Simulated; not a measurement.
## Run report: TiHg, single-point calculation

System: TiHg (Pm, 2 atoms in the cell).
Method: DFT PBEsol, scalar-relativistic, plane waves, PAW, no spin polarisation.

The structure derives from an entry of the Crystallography Open Database. It belongs to a series of runs on one base structure; here: atom 1 (Ti) moved by (-0.150, -0.300) A along y and z. Figures and captions count atoms from 1; the log counts them from 0 in places.

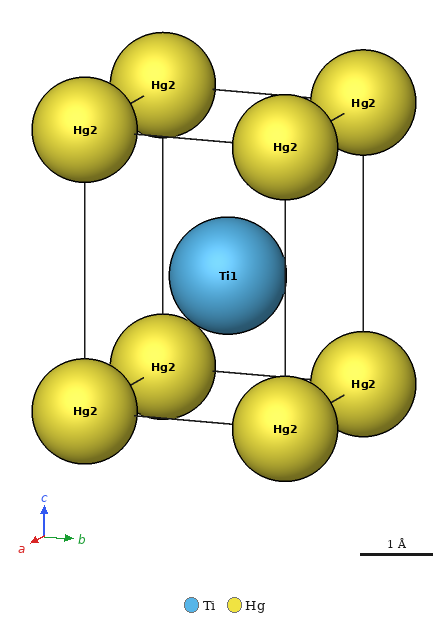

**Figure 1.** The structure (spheres-only view of the cell of the calculation, set on other vectors, seen slightly off an axis; atoms are numbered from 1 in the order of the input). An atom can appear more than once, as a periodic image.

## The input
```yaml
crystal:
  lattice:
    - [3.009, 0.0, 0.0]
    - [0.0, 3.009, 0.0]
    - [0.0, 0.0, 4.041]
  atoms:
    - { symbol: Ti, position: [0.5, 0.4501495513, 0.4257609503] }
    - { symbol: Hg, position: [0.0, 0.0, 0.0] }
basis:
  ecutwfc: 420
kpoints:
  mp_grid: { grid: [16, 16, 12] }
hamiltonian:
  xc: pbesol
scf:
  occupations: { method: gaussian, width: 0.15 }
output:
  forces: true
  stress: true
  eigenvalues: true
  write_density: true
  write_potential: true
  elf: true
  volumetric_format: npy
```

Machine: 1 thread of Arm Neoverse V1, 24 GiB of memory available, shared host.

Command:
```bash
dft run input.yaml --threads 1 --pin off --max-ram 2560MiB --backend cpu --events-out ev --progress --plain --runs-dir out
```

## Log
```
Engine: dft, aarch64-unknown-linux-gnu
Pseudopotentials: kind: paw
Pseudopotential: Ti, paw, valence charge 12, recommended cutoff 420 eV (normal), Ti.paw
Pseudopotential: Hg, paw, valence charge 20, recommended cutoff 420 eV (normal), Hg.paw
Functional definition: PBEsol
  exchange = pbesol_x
  correlation = pbesol_c
Crystal: 2 atoms, lattice volume = 36.588 Å³
Basis set: ecut = 420 eV, 709 PW (Γ), exchange–correlation on 48×48×60 points (8 copies of the dense FFT grid, shifted against one another)
Bands: 20, of which v1, the nominal top of the filled ones, is band 16 counted from 1 (15 counted from 0)
Symmetry: 2 space group operations
Space group: Pm (ITA 6), of the structure as read, at distance tolerance 3.3e-5 Å
k-points: 882 of 3072 (time reversal used)
Non-local potential: Ti, projectors of the file, l = 0: 3, l = 1: 2, l = 2: 3, l = 3: 1
Non-local potential: Hg, projectors of the file, l = 0: 3, l = 1: 2, l = 2: 2, l = 3: 1
PAW form: soft (Blöchl's): semilocal exchange-correlation on the pseudo side does not see the compensation charge
PAW frozen core: Ti, regenerated for the run's functional, and the local potential with it (the file was generated under x = pbe(κ = 0.804, μ = 0.2195149727645171), c = pbe(β = 0.06672455060314922))
PAW frozen core: Hg, regenerated for the run's functional, and the local potential with it (the file was generated under x = pbe(κ = 0.804, μ = 0.2195149727645171), c = pbe(β = 0.06672455060314922))
PAW one-centre angular grid: Ti, 590 points (default); XC on 64 Gauss nodes
PAW one-centre angular grid: Hg, 590 points (default); XC on 64 Gauss nodes
Initial density: superposition of atomic densities (neutral atoms: chi_scale 0, normalization atom), corrected by the library's trained network
Initial wavefunctions: pseudopotential atomic-orbital guess
Functional: x = pbesol(κ = 0.804, μ = 0.12345679012345678), c = pbesol(β = 0.046)
SCF iter   1: F=—  HF=-16141.911128 eV  |F-HF|=—  |Δ(HF+E_count)|=         —  Δρ=8.48e-3  dr2=2.92e-2  ethr=1.77e-3  ⟨swp⟩=4.3  Hψ=64911  notcnv=0
preconditioner: auto → Kerker (q_TF=auto, 2.668 Å⁻¹)  [metal: Δε(μ)=0.001 eV  Ē_g=7.594 eV  σ=0.150 eV  W_gap=0.00  n_scr=14 (ndim 8)  ℏωp=24.6 eV  f_vac=0.000  D(μ)=2.42/eV (n_scr^D=28)]
SCF iter   2: F=—  HF=-16141.905677 eV  |F-HF|=—  |Δ(HF+E_count)|=   5.45e-3  Δρ=2.17e-3  dr2=1.18e-3  ethr=9.12e-5  ⟨swp⟩=2.1  Hψ=30178  notcnv=0
SCF iter   3: F=—  HF=-16141.905493 eV  |F-HF|=—  |Δ(HF+E_count)|=   1.84e-4  Δρ=9.88e-4  dr2=2.39e-4  ethr=3.70e-6  ⟨swp⟩=2.4  Hψ=24425  notcnv=0
SCF iter   4: F=—  HF=-16141.905483 eV  |F-HF|=—  |Δ(HF+E_count)|=   1.08e-5  Δρ=2.08e-4  dr2=1.42e-5  ethr=7.48e-7  ⟨swp⟩=2.0  Hψ=24798  notcnv=0
SCF iter   5: F=—  HF=-16141.905483 eV  |F-HF|=—  |Δ(HF+E_count)|=   2.06e-8  Δρ=5.48e-5  dr2=1.53e-6  ethr=4.45e-8  ⟨swp⟩=2.1  Hψ=20730  notcnv=0
SCF iter   6: F=—  HF=-16141.905482 eV  |F-HF|=—  |Δ(HF+E_count)|=   2.87e-7  Δρ=2.07e-5  dr2=2.27e-7  ethr=4.78e-9  ⟨swp⟩=2.2  Hψ=22841  notcnv=0
SCF iter   7: F=-16141.905482 eV  HF=-16141.905482 eV  |F-HF|=3.40e-9  |Δ(HF+E_count)|=   4.25e-8  Δρ=4.46e-6  dr2=7.44e-9  ethr=3.13e-10  ⟨swp⟩=8.4  Hψ=109464  notcnv=0
SCF 1 converged in 7 iterations: F = -16141.905482 eV  dr2 = 7.44e-9
  greatest PAW one-centre occupation: 1.000 electrons in one spin orbital (limit 2), on the Hg atom at site 1 (counted from 0), in its partial waves of l = 0
```

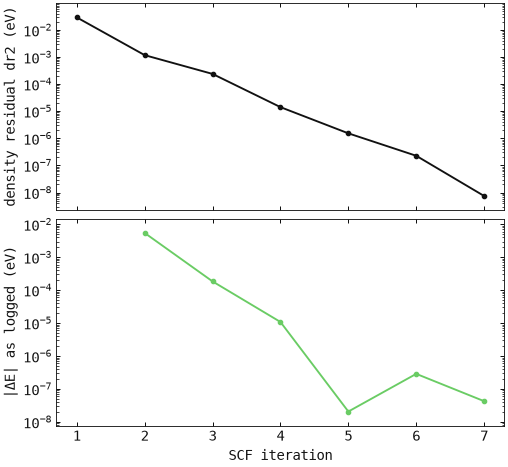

**Figure 2.** Convergence of the self-consistent field: density residual dr2 and size of the energy change against the SCF iteration. The residual falls at every step.

```
SCF converged after 7 iterations
Free energy (F): -16141.905482 eV
Harris-Foulkes:  -16141.905482 eV  (|F-HF|=3.40e-9)
Internal energy: -16141.877871 eV  (E = F + TS)
E sigma→0 (E₀):  -16141.891676 eV
Entropy (-TS):   -0.027612 eV (-13.806 meV/atom)
Fermi energy:    16.500183 eV
--- Per-component energies (eV) ---
  E_band       = -492.137080
  E_kinetic    = 877.561615
  E_local      = -3204.778308  (includes V_loc(G=0)·N_el)
  E_nonlocal   = 83.022343
  E_hartree    = 1374.518656
  E_xc         = -317.654791
  E_vxc        = -385.921312  (∫ρ·V_xc dr)
  E_paw        = -10821.205146  (= ΣΔE_a)
  E_vpaw       = -611.058471  (= ΣTr[D̂ρ^β])
  E_aug_tail   = 0.001002  (compensation charges beyond the density's cutoff)
  E_ewald      = -4133.811278
  E_core_change = 0.468036  (= ΣΔE_core)
  E_smearing   = -0.027612  (= −TS)
  E_closure    = 0.000000  (closes the sum)
  Σ components = -16141.905482   (vs F -16141.905482, Δ=0.00e0)
--- Forces (eV/Å), atoms counted from 1 ---
  atom   1  Ti     0.00000000     0.63104268     1.80298066
  atom   2  Hg    -0.00000000    -0.63104688    -1.80297394
  max |Σ_I F_I| component: 6.72e-6 eV/Å
--- Stress (GPa, compression-positive) ---
        3.077889       0.000000       0.000000
        0.000000       2.466898       3.472522
        0.000000       3.472522       0.939689
  P = ⅓ Tr σ = 2.1615 GPa (21.615 kbar)
--- Band table (eV; the first three rows and the last of 882) ---
  k-point 0: bands = ["-99.1413", "-47.5119", "-47.4815", "-47.4703", "-40.3414", "-16.8650", "-16.5066", "-16.4986", "6.9998", "7.7364", "8.2813", "9.3152", "9.3495", "9.7895", "15.7902", "15.9982", "18.2020", "18.3702", "18.4143", "18.9433"]
  k-point 1: bands = ["-99.1413", "-47.5120", "-47.4815", "-47.4703", "-40.3413", "-16.8662", "-16.5067", "-16.4986", "7.0459", "7.7406", "8.3266", "9.3177", "9.3505", "9.7903", "15.5832", "15.9802", "18.0570", "18.3144", "18.3283", "18.9399"]
  k-point 2: bands = ["-99.1413", "-47.5121", "-47.4815", "-47.4703", "-40.3411", "-16.8697", "-16.5068", "-16.4986", "7.1695", "7.7519", "8.4708", "9.3246", "9.3534", "9.7925", "14.9662", "15.9352", "17.7723", "18.1695", "18.1839", "18.9303"]
  k-point 881: bands = ["-99.1389", "-47.5274", "-47.5244", "-47.4902", "-40.2862", "-16.8231", "-16.7427", "-16.7322", "7.9434", "8.4831", "8.4932", "9.6025", "10.5409", "14.2356", "14.7403", "14.7774", "17.8596", "18.1576", "19.6706", "21.4468"]
```

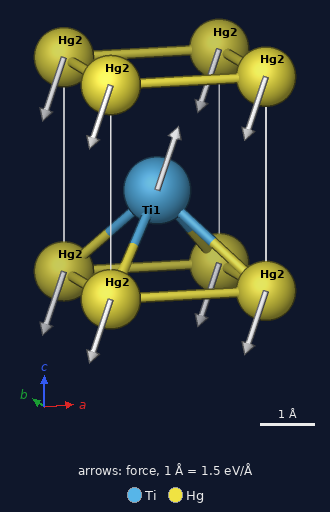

**Figure 3.** Forces on the atoms as white arrows (ball-and-stick view of the cell of the calculation, set on other vectors, seen slightly off an axis; atoms are numbered from 1 in the order of the input). The largest act on Ti1 (1.91 eV/Å); Hg2 (1.91 eV/Å). The geometry is not a stationary point of this energy.

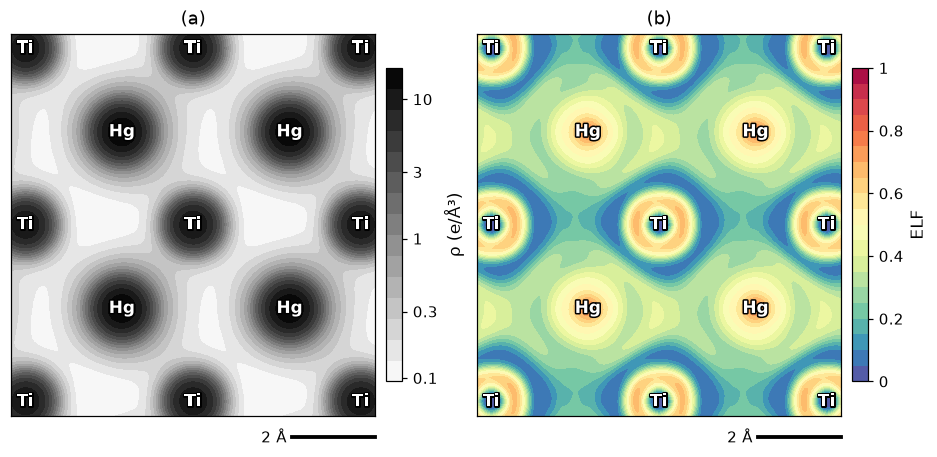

**Figure 4.** (a) valence pseudo-density; (b) electron localisation function on the (11̄0) plane of the conventional cell. Atoms in the plane: Ti and Hg. Ti–Hg (2.66 Å): ρ at the midpoint is about 0.36 e/Å³, with its minimum of 0.32 e/Å³ about 1.2 Å from Ti; the ELF is about 0.30 at the midpoint; no localised pair between them. Ti–Hg (2.82 Å): ρ at the midpoint is about 0.28 e/Å³, with its minimum of 0.24 e/Å³ about 1.2 Å from Ti; the ELF is about 0.30 at the midpoint; no shared electron pair. Away from the nuclei the density in this plane falls to 0.09 e/Å³ at its lowest. The strong features right at Ti and Hg lie inside the PAW spheres (semicore, d or f shells) and say nothing about bonding. The fields are those of the smooth PAW valence density.

## Summary

| quantity | value |
| --- | --- |
| outcome | converged |
| space group (tolerance 0.01 Å) | Pm (6) |
| electrons treated | 32 |
| free energy | −16141.9055 eV |
| Fermi energy | 16.500 eV |
| gap on the k-point mesh | none (metallic) |
| pressure | 2.16 GPa |
| largest force (length of the vector) | 1.910 eV/Å |
| wall time | 80 s |
| peak memory | 0.84 GiB |

Spin–orbit coupling is left out, which matters for Hg.
